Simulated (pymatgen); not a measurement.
# Which form of Ti₂Se?

Ti₂Se is shown here in two structures: orthorhombic Pnnm with a = 11.708 Å, b = 14.668 Å and c = 3.450 Å, and orthorhombic Pnma with a = 17.923 Å, b = 3.455 Å and c = 9.517 Å. Both patterns are computed, not measured: kinematic X-ray intensities for Mo Kα radiation (0.7107 Å) from 1° to 14°, with B factors of 0.3 to 0.5 Å² and neutral spherical atoms. Lines under 1 % of the strongest are left out.

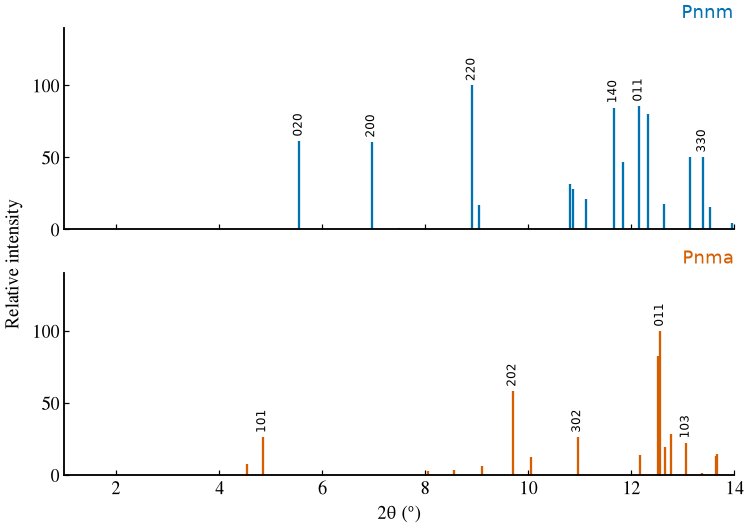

A line at 5.55° (62 %) points to Pnnm: Pnma has none within 0.6° of it. A line at 9.70° (58 %) points to Pnma: Pnnm has none within 0.6° of it. Both take about 16.5 Å³ an atom, so the density would hardly tell them apart. The simulation doesn't tell which of the two is stable.

Run times and hardware (pymatgen, X-ray powder pattern, Ti2Se): 2 runs, 1.2 s each, on 1 thread of Arm Neoverse V2, shared host.
